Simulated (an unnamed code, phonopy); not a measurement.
## SrO: highest at Gamma without the LO-TO term against volume, fitted and tested on a withheld row

The database entry behind the starting cell differs from later determinations by our own check (about 0.5 % short), so it need not match the best structure at ambient conditions.

System: SrO, 1 Sr and 1 O in the cell, space group Fm-3m. From the study “SrO (Fm-3m): a volume series of phonon spectra”.

Method: DFT LDA, scalar-relativistic, plane waves, PAW (unnamed code). Settings shared by all rows: cutoff 420 eV.

Computed values, one withheld:

| volume (Å³/atom) | highest at Gamma without the LO-TO term (cm⁻¹) |
| --- | --- |
| 15.748 | ? |
| 15.991 | 224.66 |
| 16.235 | 215.58 |
| 16.479 | 206.58 |
| 16.722 | 197.54 |
| 17.047 | 185.59 |

What highest at Gamma without the LO-TO term should the row at volume = 15.748 Å³/atom hold? Fit a suitable law to the other rows.

**Law.** A mode with a constant Grüneisen parameter γ obeys ln ω = const − γ ln V, a straight line in u = ln(V/16.479). In symbols, ln ω = c0 + c1 u, with highest at Gamma without the LO-TO term in cm⁻¹.

**Fit.** Least squares on 5 rows: the means are 7.0940e-4 for u and 5.3256 for ln ω; the sums about the means are Sxx = 0.00248626 and Sxy = -0.00742796. So c1 = Sxy/Sxx = -2.9876 and c0 = 5.3256 − c1 × 7.0940e-4 = 5.3277.

| volume (Å³/atom) | u | ln ω | computed | fit | computed − fit |
| --- | --- | --- | --- | --- | --- |
| 15.991 | -0.030061 | 5.4146 | 224.66 | 225.317 | -0.657 |
| 16.235 | -0.014917 | 5.3733 | 215.58 | 215.350 | 0.230 |
| 16.479 | 0 | 5.3307 | 206.58 | 205.964 | 0.616 |
| 16.722 | 0.014638 | 5.2859 | 197.54 | 197.151 | 0.389 |
| 17.047 | 0.033887 | 5.2235 | 185.59 | 186.133 | -0.543 |

The slope gives γ = −c1 = 2.99: the frequency falls as the cell expands.

**Prediction.** At volume = 15.748 Å³/atom, u = -0.045373, the fit gives ln ω = 5.4633, so the law predicts 235.864 cm⁻¹. The computed value is 233.74 cm⁻¹, 2.124 below the prediction (0.9 % of it). The row lies beyond the fitted rows, so this is an extrapolation.

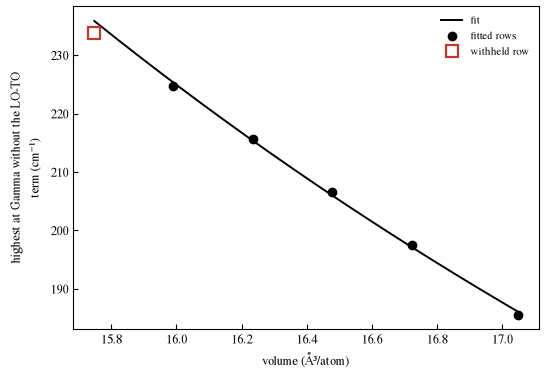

The rows, the fitted law and the withheld row.

Measured cost of this study's runs, whether or not they are used above (unnamed code, LDA, SrO, 2 atoms, cutoff 420 eV), all on 4 threads of Arm Neoverse V1, shared host:

| run | k-mesh | q-mesh | runs | wall time |
| --- | --- | --- | --- | --- |
| SCF | 6×6×6 | – | 1 | 0.33 s |
| cell relaxation | 8×8×8 | – | 2 | 1.1 to 2.4 s each |
| DFPT phonons | 8×8×8 | 4×4×4 | 6 | 40 to 53 s each |
| SCF | 8×8×8 | – | 5 | 0.34 to 0.43 s each |

[Hosts, paths, dates, database ids (printed as entryN), source tags and the programs' standing remarks are cut or masked in the printed files.]

[A step with changed settings may run another functional than the one named; its input shows which.]
